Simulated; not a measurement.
**La6WO12 (R-3) as a reference phase**

Aim: the relaxed structure and energy per atom of La6WO12 (R-3), a reference for formation energies.

Calculated with an electronic-structure code; plane-wave PAW DFT, PBEsol; relaxation of a reference phase for chemical potentials; PAW set soft_1.

## 1. Set-up

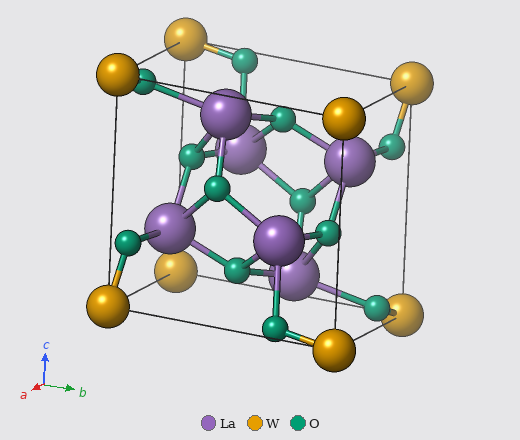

Start, viewed slightly off an axis; lanthanum purple, tungsten orange, oxygen teal. Bonds to atoms that aren't drawn are left out. Some periodic images of atoms are drawn too.

## 2. Reference phase

Lattice and positions are set free, within the symmetry that the program keeps.

Contents of pbesol/input.yaml:

```yaml
crystal:
  lattice:
    - [5.1486984, 2.9726024, 3.3080327]
    - [-5.1486984, 2.9726024, 3.3080327]
    - [0.0, -5.9452048, 3.3080327]
  atoms:
    - { symbol: La, position: [0.30400503, 0.60716805, 0.1432082] }
    - { symbol: La, position: [0.8567918, 0.69599497, 0.39283195] }
    - { symbol: La, position: [0.39283195, 0.8567918, 0.69599497] }
    - { symbol: La, position: [0.60716805, 0.1432082, 0.30400503] }
    - { symbol: La, position: [0.1432082, 0.30400503, 0.60716805] }
    - { symbol: La, position: [0.69599497, 0.39283195, 0.8567918] }
    - { symbol: W, position: [1.0, 0.0, 0.0] }
    - { symbol: O, position: [0.2821449, 0.97043213, 0.06726458] }
    - { symbol: O, position: [0.93273542, 0.7178551, 0.02956787] }
    - { symbol: O, position: [0.55865909, 0.82314893, 0.40548335] }
    - { symbol: O, position: [0.59451665, 0.44134091, 0.17685107] }
    - { symbol: O, position: [0.02956787, 0.93273542, 0.7178551] }
    - { symbol: O, position: [0.17685107, 0.59451665, 0.44134091] }
    - { symbol: O, position: [0.82314893, 0.40548335, 0.55865909] }
    - { symbol: O, position: [0.97043213, 0.06726458, 0.2821449] }
    - { symbol: O, position: [0.40548335, 0.55865909, 0.82314893] }
    - { symbol: O, position: [0.44134091, 0.17685107, 0.59451665] }
    - { symbol: O, position: [0.06726458, 0.2821449, 0.97043213] }
    - { symbol: O, position: [0.7178551, 0.02956787, 0.93273542] }
basis:
  ecutwfc: 420
  xc_grid: 2
hamiltonian:
  xc: pbesol
  pseudopotentials: { kind: paw, paw: { folder: soft_1 }, xc_functional: pbe }
kpoints:
  mp_grid: { grid: [4, 4, 4] }
scf:
  occupations: { method: fermi_dirac, width: 0.01 }
  max_iter: 150
output:
  forces: true
  stress: true
relax:
  f_tol: 0.01
  max_steps: 60
  cell: {}
checkpoint:
  write: "../pbesol.run"
  compress: false
  write_wavefunctions: false
  write_every: 100000
```

Command:

```
dft run input.yaml --threads 4 --pin off --max-ram 6594MiB --backend cpu --events-out ev --progress --plain --runs-dir out
```

Numbers of over 12 decimals in the logs are rounded to 6 here.

The log of the run:

```text
[... repeated set-up lines and file paths are left out, and long positions are rounded to six places ...]
Engine: dft, aarch64-unknown-linux-gnu
Pseudopotentials: kind: paw
Pseudopotential: La, paw, valence charge 11, recommended cutoff 420 eV (normal), soft_1/La.paw
Pseudopotential: W, paw, valence charge 14, recommended cutoff 420 eV (normal), soft_1/W.paw
Pseudopotential: O, paw, valence charge 6, recommended cutoff 420 eV (normal), soft_1/O.paw
Functional definition: PBEsol
  exchange = pbesol_x
  correlation = pbesol_c
Crystal: 19 atoms, lattice volume = 303.777 Å³
Basis set: ecut = 420 eV, 5981 PW (Γ), exchange–correlation on 96×96×96 points (8 copies of the dense FFT grid, shifted against one another)
Bands: 95, of which v1, the nominal top of the filled ones, is band 76 counted from 1 (75 counted from 0)
Symmetry: 6 space group operations
Space group: R-3 (ITA 148), of the structure as read, at distance tolerance 6.7e-5 Å
k-points: 14 of 64
Non-local potential: La, projectors of the file, l = 0: 3, l = 1: 2, l = 2: 2, l = 3: 3
Non-local potential: W, projectors of the file, l = 0: 3, l = 1: 2, l = 2: 2, l = 3: 1
Non-local potential: O, projectors of the file, l = 0: 2, l = 1: 2, l = 2: 1
PAW form: soft (Blöchl's): semilocal exchange-correlation on the pseudo side does not see the compensation charge
PAW frozen core: La, regenerated for the run's functional, and the local potential with it (the file was generated under x = pbe(κ = 0.804, μ = 0.219515), c = pbe(β = 0.066725))
PAW frozen core: W, regenerated for the run's functional, and the local potential with it (the file was generated under x = pbe(κ = 0.804, μ = 0.219515), c = pbe(β = 0.066725))
PAW frozen core: O, regenerated for the run's functional, and the local potential with it (the file was generated under x = pbe(κ = 0.804, μ = 0.219515), c = pbe(β = 0.066725))
PAW one-centre angular grid: La, 590 points (default); XC on 64 Gauss nodes
PAW one-centre angular grid: W, 590 points (default); XC on 64 Gauss nodes
PAW one-centre angular grid: O, 110 points (default); XC on 64 Gauss nodes
Initial density: superposition of atomic densities (chi_scale 0.1, normalization cell, long waves kept (reshape's long-wave potential 0.17 eV rms))
Initial wavefunctions: pseudopotential atomic-orbital guess
Functional: x = pbesol(κ = 0.804, μ = 0.123457), c = pbesol(β = 0.046)
SCF iter   1: F=—  HF=-54005.371292 eV  |F-HF|=—  |Δ(HF+E_count)|=         —  Δρ=9.77e-2  dr2=9.34e1  ethr=3.10e-3  ⟨swp⟩=4.6  Hψ=4655  notcnv=0
preconditioner: auto → Resta (q_TF=auto, 2.431 Å⁻¹)  ε∞=6.4  [insulator: Δε(μ)=1.040 eV  Ē_g=10.558 eV  σ=0.010 eV  W_gap=1.00  n_scr=74 (ndim 8)  ℏωp=24.5 eV  f_vac=0.000  D(μ)=0.00/eV (n_scr^D=0)  ε∞_Penn≈6.4]
SCF iter   2: F=—  HF=-53991.334016 eV  |F-HF|=—  |Δ(HF+E_count)|=    1.40e1  Δρ=3.54e-2  dr2=1.16e1  ethr=3.10e-3  ⟨swp⟩=6.4  Hψ=3707  notcnv=0  defer=141
SCF iter   3: F=—  HF=-53989.596704 eV  |F-HF|=—  |Δ(HF+E_count)|=    1.74e0  Δρ=3.29e-2  dr2=4.54e0  ethr=3.10e-3  ⟨swp⟩=9.7  Hψ=5982  notcnv=0  defer=205
SCF iter   4: F=—  HF=-53988.816114 eV  |F-HF|=—  |Δ(HF+E_count)|=   7.81e-1  Δρ=1.31e-2  dr2=1.19e0  ethr=2.99e-3  ⟨swp⟩=4.4  Hψ=2130  notcnv=0  defer=207
SCF iter   5: F=—  HF=-53988.545526 eV  |F-HF|=—  |Δ(HF+E_count)|=   2.71e-1  Δρ=6.54e-3  dr2=1.32e-1  ethr=7.86e-4  ⟨swp⟩=7.8  Hψ=2617  notcnv=0  defer=209
SCF iter   6: F=—  HF=-53988.524048 eV  |F-HF|=—  |Δ(HF+E_count)|=   2.15e-2  Δρ=2.78e-3  dr2=2.86e-2  ethr=8.65e-5  ⟨swp⟩=5.0  Hψ=2082  notcnv=0  defer=208
SCF iter   7: F=—  HF=-53988.521260 eV  |F-HF|=—  |Δ(HF+E_count)|=   2.79e-3  Δρ=1.27e-3  dr2=5.22e-3  ethr=1.88e-5  ⟨swp⟩=5.3  Hψ=1829  notcnv=0  defer=207
SCF iter   8: F=—  HF=-53988.520494 eV  |F-HF|=—  |Δ(HF+E_count)|=   7.66e-4  Δρ=4.23e-4  dr2=8.75e-4  ethr=3.43e-6  ⟨swp⟩=3.9  Hψ=1908  notcnv=0  defer=207
SCF iter   9: F=—  HF=-53988.520490 eV  |F-HF|=—  |Δ(HF+E_count)|=   4.67e-6  Δρ=5.89e-5  dr2=2.57e-5  ethr=5.75e-7  ⟨swp⟩=4.0  Hψ=2188  notcnv=0  defer=207
SCF iter  10: F=—  HF=-53988.520445 eV  |F-HF|=—  |Δ(HF+E_count)|=   4.41e-5  Δρ=1.88e-5  dr2=1.31e-6  ethr=1.69e-8  ⟨swp⟩=2.1  Hψ=2184  notcnv=0  defer=207
SCF iter  11: F=—  HF=-53988.520446 eV  |F-HF|=—  |Δ(HF+E_count)|=   9.85e-7  Δρ=6.23e-6  dr2=1.80e-7  ethr=8.61e-10  ⟨swp⟩=2.2  Hψ=1931  notcnv=0  defer=207
SCF iter  12: F=-53988.520446 eV  HF=-53988.520446 eV  |F-HF|=3.73e-9  |Δ(HF+E_count)|=   7.61e-8  Δρ=1.41e-6  dr2=8.44e-9  ethr=6.58e-11  ⟨swp⟩=4.3  Hψ=4597  notcnv=0
SCF 1 converged in 12 iterations: F = -53988.520446 eV  dr2 = 8.44e-9
  greatest PAW one-centre occupation: 1.000 electrons in one spin orbital (limit 2), on the W atom at site 6 (counted from 0), in its partial waves of l = 0
relax step   1: F+E_penalty+E_count = -53988.52044649 eV  Δ(F+E_penalty+E_count) = +0.000e0 eV  max|allowed force component| = 4.612e-2 eV/Å  Δτ_max = 0.0000 Å  P = -2.819 GPa  Ω = 303.777 Å³  (12 SCF iters, dr2 threshold 1.00e-7 eV, accepted)
[... the SCF cycles and remarks between the steps are left out from here to the last step ...]
relax step   2: F+E_penalty+E_count = -53988.41657962 eV  Δ(F+E_penalty+E_count) = +1.039e-1 eV  max|allowed force component| = 3.028e-1 eV/Å  Δτ_max = 0.0324 Å  P = +4.817 GPa  Ω = 286.999 Å³  energy of the carried Pulay correction = +3.205e-2 eV  (8 SCF iters, dr2 threshold 1.90e-6 eV, rejected (line search))
relax step   3: F+E_penalty+E_count = -53988.58846134 eV  Δ(F+E_penalty+E_count) = -6.801e-2 eV  max|allowed force component| = 2.637e-2 eV/Å  Δτ_max = 0.0099 Å  P = -0.143 GPa  Ω = 297.818 Å³  energy of the carried Pulay correction = +1.118e-2 eV  (11 SCF iters, accepted)
relax step   4: F+E_penalty+E_count = -53988.58977460 eV  Δ(F+E_penalty+E_count) = -1.313e-3 eV  max|allowed force component| = 3.050e-2 eV/Å  Δτ_max = 0.0045 Å  P = +0.022 GPa  Ω = 297.393 Å³  energy of the carried Pulay correction = +1.198e-2 eV  (6 SCF iters, dr2 threshold 1.00e-7 eV, accepted)
relax step   5: F+E_penalty+E_count = -53988.59007254 eV  Δ(F+E_penalty+E_count) = -2.979e-4 eV  max|allowed force component| = 6.545e-3 eV/Å  Δτ_max = 0.0022 Å  P = +0.013 GPa  Ω = 297.468 Å³  energy of the carried Pulay correction = +1.184e-2 eV  (5 SCF iters, dr2 threshold 5.82e-8 eV, accepted)
relax step   6: F+E_penalty+E_count = -53988.57917319 eV  Δ(F+E_penalty+E_count) = +1.090e-2 eV  max|allowed force component| = 6.473e-3 eV/Å  Δτ_max = 0.0000 Å  P = -0.058 GPa  Ω = 297.468 Å³  stress off target by 6.63e-2 GPa  SCF on the basis re-selected at this cell (its energy is not comparable with the rows above)  (7 SCF iters)
relax step   7: F+E_penalty+E_count = -53988.57947281 eV  Δ(F+E_penalty+E_count) = -2.996e-4 eV  max|allowed force component| = 1.409e-3 eV/Å  Δτ_max = 0.0007 Å  P = -0.002 GPa  Ω = 297.339 Å³  energy of the carried Pulay correction = +2.446e-4 eV  (6 SCF iters, dr2 threshold 1.10e-8 eV, accepted)
iter 1 solved again at ethr=5.20e-8 eV; its pass at ethr=3.10e-3 eV (dr2=7.91e-5 eV) is discarded
SCF iter   1: F=—  HF=-53988.579350 eV  |F-HF|=—  |Δ(HF+E_count)|=         —  Δρ=2.79e-6  dr2=5.53e-9  ethr=5.20e-8  ⟨swp⟩=7.4  Hψ=10688  notcnv=0
eigensolver tolerance schedule: the retry pair's looser diagonalisation over-reported the residual by 14286.02 of it (diagonalisation noise at 0.32 of the residual, at the tolerance the schedule requests for it); [...]
SCF iter   2: F=—  HF=-53988.579259 eV  |F-HF|=—  |Δ(HF+E_count)|=   9.10e-5  Δρ=1.40e-6  dr2=2.73e-9  ethr=3.64e-12  ⟨swp⟩=3.0  Hψ=3331  notcnv=0
SCF iter   3: F=—  HF=-53988.579259 eV  |F-HF|=—  |Δ(HF+E_count)|=   2.12e-9  Δρ=7.22e-7  dr2=8.13e-10  ethr=1.80e-12  ⟨swp⟩=2.0  Hψ=1763  notcnv=0
SCF iter   4: F=-53988.579259 eV  HF=-53988.579259 eV  |F-HF|=8.73e-11  |Δ(HF+E_count)|=   1.06e-9  Δρ=1.64e-7  dr2=1.02e-10  ethr=1.00e-12  ⟨swp⟩=3.1  Hψ=5187  notcnv=0
SCF 8 converged in 4 iterations: F = -53988.579259 eV  dr2 = 1.02e-10
relax step   8: F+E_penalty+E_count = -53988.57925899 eV  Δ(F+E_penalty+E_count) = +2.138e-4 eV  max|allowed force component| = 1.411e-3 eV/Å  Δτ_max = 0.0000 Å  P = -0.003 GPa  Ω = 297.339 Å³  stress off target by 6.87e-3 GPa  SCF on the basis re-selected at this cell (its energy is not comparable with the rows above)  (4 SCF iters)
basis re-selected at this cell: Δ(F+E_penalty+E_count) = +2.138e-4 eV, ΔP = -0.001 GPa vs the last step (what re-selecting the basis moved, of the pressure what is left beyond the Pulay correction that the steps carried, after the strain that the cell walked [...]
SCF converged after 4 iterations
Free energy (F): -53988.579259 eV
Harris-Foulkes:  -53988.579259 eV  (|F-HF|=8.73e-11)
Internal energy: -53988.579259 eV  (E = F + TS)
E sigma→0 (E₀):  -53988.579259 eV
Fermi energy:    10.567853 eV
--- Per-component energies (eV) ---
  E_band       = -345.795443
  E_kinetic    = 3562.619373
  E_local      = -7271.226481  (includes V_loc(G=0)·N_el)
  E_nonlocal   = 1141.690303
  E_hartree    = 2774.234051
  E_xc         = -1973.343646
  E_vxc        = -2197.955840  (∫ρ·V_xc dr)
  E_paw        = -42307.348421  (= ΣΔE_a)
  E_vpaw       = -1129.399886  (= ΣTr[D̂ρ^β])
  E_aug_tail   = 0.009305  (compensation charges beyond the density's cutoff)
  E_ewald      = -9916.873272
  E_core_change = 1.659530  (= ΣΔE_core)
  E_smearing   = -0.000000  (= −TS)
  E_closure    = 0.000000  (closes the sum)
  Σ components = -53988.579259   (vs F -53988.579259, Δ=0.00e0)
--- Forces (eV/Å), atoms counted from 1 ---
  atom   1  La    -0.00068074    -0.00032785     0.00104842
  atom   2  La    -0.00062429     0.00042562    -0.00104842
  atom   3  La    -0.00005645    -0.00075346    -0.00104842
  atom   4  La     0.00005645     0.00075346     0.00104842
  atom   5  La     0.00062429    -0.00042562     0.00104842
  atom   6  La     0.00068074     0.00032785    -0.00104842
  atom   7  W     -0.00000000     0.00000000    -0.00000000
  atom   8  O     -0.00022488     0.00029327    -0.00141104
  atom   9  O      0.00014154     0.00034139     0.00141104
  atom  10  O      0.00010656     0.00135916    -0.00062114
  atom  11  O      0.00123034     0.00058730     0.00062114
  atom  12  O     -0.00036642    -0.00004812     0.00141104
  atom  13  O     -0.00112378     0.00077186     0.00062114
  atom  14  O      0.00112378    -0.00077186    -0.00062114
  atom  15  O      0.00036642     0.00004812    -0.00141104
  atom  16  O     -0.00123034    -0.00058730    -0.00062114
  atom  17  O     -0.00010656    -0.00135916     0.00062114
  atom  18  O     -0.00014154    -0.00034139    -0.00141104
  atom  19  O      0.00022488    -0.00029327     0.00141104
  max |Σ_I F_I| component: 3.25e-18 eV/Å
--- Stress (GPa, compression-positive) ---
       -0.006873      -0.000000       0.000000
        0.000000      -0.006873       0.000000
        0.000000       0.000000       0.004617
  P = ⅓ Tr σ = -0.0030 GPa (-0.030 kbar)
--- Relaxed structure (6 steps of the walk, 5 accepted, 2 SCFs on fresh bases) ---
  F+E_penalty+E_count = -53988.57925899 eV   max|allowed force component| = 1.411e-3 eV/Å   (the final SCF, on the basis selected at the relaxed cell)
  cell:  # Å, volume = 297.3391 Å³
    - [5.109618, 2.950039, 3.287642]
    - [-5.109618, 2.950039, 3.287642]
    - [-4.6572680793972085e-18, -5.900079, 3.287642]
  atoms:
    - { symbol: La, position: [0.303668, 0.608155, 0.142987] }
    - { symbol: La, position: [0.857013, 0.696332, 0.391845] }
    - { symbol: La, position: [0.391845, 0.857013, 0.696332] }
    - { symbol: La, position: [0.608155, 0.142987, 0.303668] }
    - { symbol: La, position: [0.142987, 0.303668, 0.608155] }
    - { symbol: La, position: [0.696332, 0.391845, 0.857013] }
    - { symbol: W, position: [1.0, 5.551115123125783e-17, 0.0] }
    - { symbol: O, position: [0.283280, 0.969921, 0.066714] }
    - { symbol: O, position: [0.933286, 0.716720, 0.030079] }
    - { symbol: O, position: [0.557259, 0.823033, 0.405300] }
    - { symbol: O, position: [0.594700, 0.442741, 0.176967] }
    - { symbol: O, position: [0.030079, 0.933286, 0.716720] }
    - { symbol: O, position: [0.176967, 0.594700, 0.442741] }
    - { symbol: O, position: [0.823033, 0.405300, 0.557259] }
    - { symbol: O, position: [0.969921, 0.066714, 0.283280] }
    - { symbol: O, position: [0.405300, 0.557259, 0.823033] }
    - { symbol: O, position: [0.442741, 0.176967, 0.594700] }
    - { symbol: O, position: [0.066714, 0.283280, 0.969921] }
    - { symbol: O, position: [0.716720, 0.030079, 0.933286] }
```

Run time: 63 s. Hardware: 4 threads of Arm Neoverse V2, shared host; peak memory 1.2 GiB.

The steps of the relaxation:

```csv
step,energy less that of the first step (eV),largest force component (eV/Å),pressure (GPa),volume (Å³)
1,0.0000,0.0461,-2.82,303.78
2,0.1039,0.3028,4.82,287.00
3,-0.0680,0.0264,-0.14,297.82
4,-0.0693,0.0305,0.02,297.39
5,-0.0696,0.0065,0.01,297.47
6,-0.0587,0.0065,-0.06,297.47
7,-0.0590,0.0014,0.00,297.34
8*,-0.0588,0.0014,0.00,297.34
```

Relaxation steps marked * repeat the geometry before them on a plane-wave basis chosen anew for their cell, so energy and pressure can jump there. The log counts 2 steps on a newly chosen plane-wave basis, not all of them marked here; energy and pressure can jump at such steps. Relaxation step 2 was tried and not accepted.

Forces are held to the 6 operations that the run works with; a distortion that breaks them can't arise in this run.

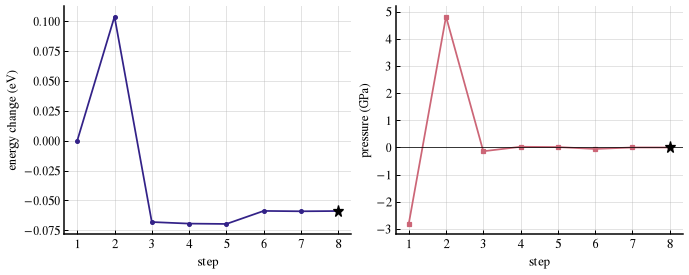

Energy and pressure along the relaxation. Stars mark steps on a basis chosen anew.

```csv
"conventional cell, symmetrised",before,after,change
a (Å),10.297,10.219,-0.8 %
b (Å),10.297,10.219,-0.8 %
c (Å),9.924,9.863,-0.6 %
volume (Å³/atom),15.99,15.65,-2.1 %
```

Final coordinates:

```xyz
19
Lattice="5.1096 2.9500 3.2876 -5.1096 2.9500 3.2876 0.0000 -5.9001 3.2876" Properties=species:S:1:pos:R:3 pbc="T T T"
La   -1.5558    1.8463    3.4678
La    0.8210    2.2705    6.3951
La   -2.3768   -0.4242    6.3951
La    2.3768    0.4242    3.4678
La   -0.8210   -2.2705    3.4678
La    1.5558   -1.8463    6.3951
W     5.1096    2.9500    3.2876
O    -3.5085    3.3034    4.3394
O     1.1066    4.6901    5.5235
O    -1.3580    1.6806    5.8704
O     0.7765    2.0164    3.9925
O    -4.6150   -1.3867    5.5235
O    -2.1345   -0.3358    3.9925
O     2.1345    0.3358    5.8704
O     4.6150    1.3867    4.3394
O    -0.7765   -2.0164    5.8704
O     1.3580   -1.6806    3.9925
O    -1.1066   -4.6901    4.3394
O     3.5085   -3.3034    5.5235
```

Numbers from this step:

* energy per atom on the program's zero: -2841.5042 eV

The relaxation ends with a largest force component of 0.0014 eV/Å and a pressure of 0.00 GPa.

## 3. Outcome

```json
{"formation energy from La (dhcp), W (bcc) and O (O2 molecule)": "-3.298 eV/atom", "volume per atom, start and end": "15.99 and 15.65 Å³", "cell vectors at the end, lengths": "6.754, 6.754, 6.754 Å"}
```

The cell shrank by 2.1 % in volume. From the first step to the last the energy fell by 0.059 eV, across changes of basis, and the largest move was 0.010 Å (O9 and 5 other atoms alike). The energy per atom is on the program's own zero and has a meaning only in differences between runs alike.

[Logs are printed without paths, hosts, clocks, repeated set-up lines and the standing remarks that a program may print on its own settings, such as how far it seeks lower states.]

[Elemental Th, Pa, Ac and Ra were run at their measured lattice, without relaxation.]

[Hosts, paths, dates, database ids (printed as entryN), source tags and the programs' standing remarks are cut or masked in the printed files.]
